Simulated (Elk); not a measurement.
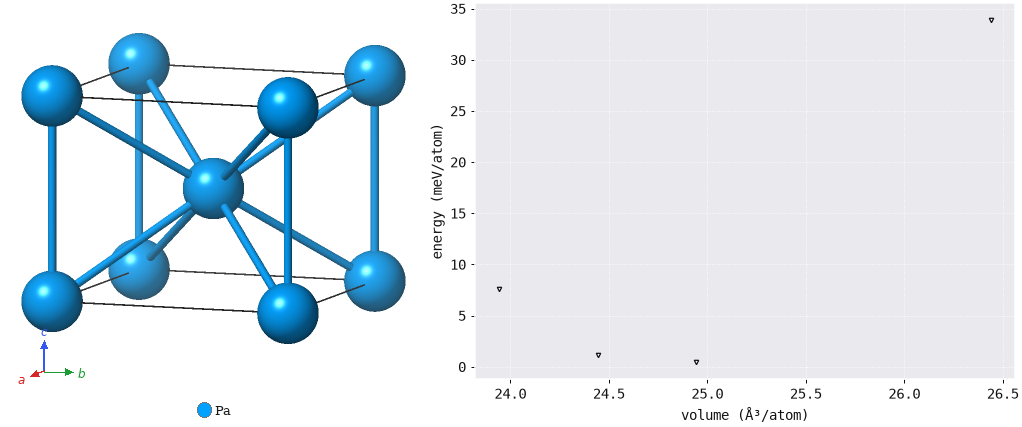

The figure shows the energy against volume for Pa, space group I4/mmm (No. 139). The conventional cell is drawn beside the plot.

Starting cell:
```yaml
crystal:
  lattice:
    - [-1.96250, 1.96250, 1.61900]
    - [1.96250, -1.96250, 1.61900]
    - [1.96250, 1.96250, -1.61900]
  atoms:
    - { symbol: Pa, position: [0.00000, 0.00000, 0.00000] }
```

Calculation (Elk 11.2.3 (patched build)): all-electron LAPW DFT, no spin polarisation; energies at scaled volumes of the given cell, shape and fractions fixed, counted from the fit's minimum, third-order Birch-Murnaghan fit. Level: PBE.

- k mesh: 11×11×11
- occupations: Fermi–Dirac
- smearing width: 0.05 eV
- potentials: APW+lo with conduction local orbitals
- program settings: rgkmax 8

The points at volume 25.44 Å³/atom and 25.94 Å³/atom are left out of the plot. What values does the calculation give there?

```tsv
volume (Å³/atom)	energy (meV/atom)
25.44	6.38
25.94	17.67
```

Caveats: basis light for moduli; spin-orbit coupling left out, heavy elements; shape and atomic fractions are frozen while scaling, which makes layered, chain and framework solids too stiff.

Timing: the PBE equation of state behind this took 61 s (wall time) on 4 threads of Intel Xeon 6975P-C (Granite Rapids). The command was `OMP_NUM_THREADS=4 elk`. The host was shared, so the time is rough.
